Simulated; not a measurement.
# PbS: crystal structure

PbS in the orthorhombic space group Cmcm; a = 4.058 Å, b = 11.407 Å and c = 4.194 Å. The picture shows the structure after relaxing cell and atoms with LDA.

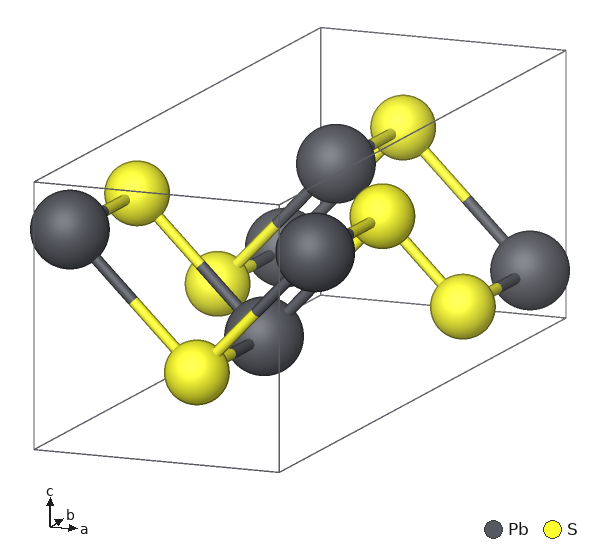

An atom on a face belongs half to this cell, one on an edge a quarter and one at a corner an eighth, since the neighbouring cells share it. That gives:

| element | place | drawn | share of each | atoms |
| --- | --- | --- | --- | --- |
| Pb | on a face | 4 | 1/2 | 2 |
| Pb | inside | 2 | 1 | 2 |
| S | on a face | 4 | 1/2 | 2 |
| S | inside | 2 | 1 | 2 |

So the cell holds 4 Pb and 4 S, which is four formula units of PbS.

Its volume is 194.11 Å³ and the atoms in it weigh 957.04 u, so the density is 957.04 × 1.6605 / 194.11 = 8.19 g/cm³.

The run (cell relaxation, LDA, PbS, 4 atoms, k-mesh 8×8×6, cutoff 420 eV) took 18 s on 4 threads of Arm Neoverse V1, shared host.
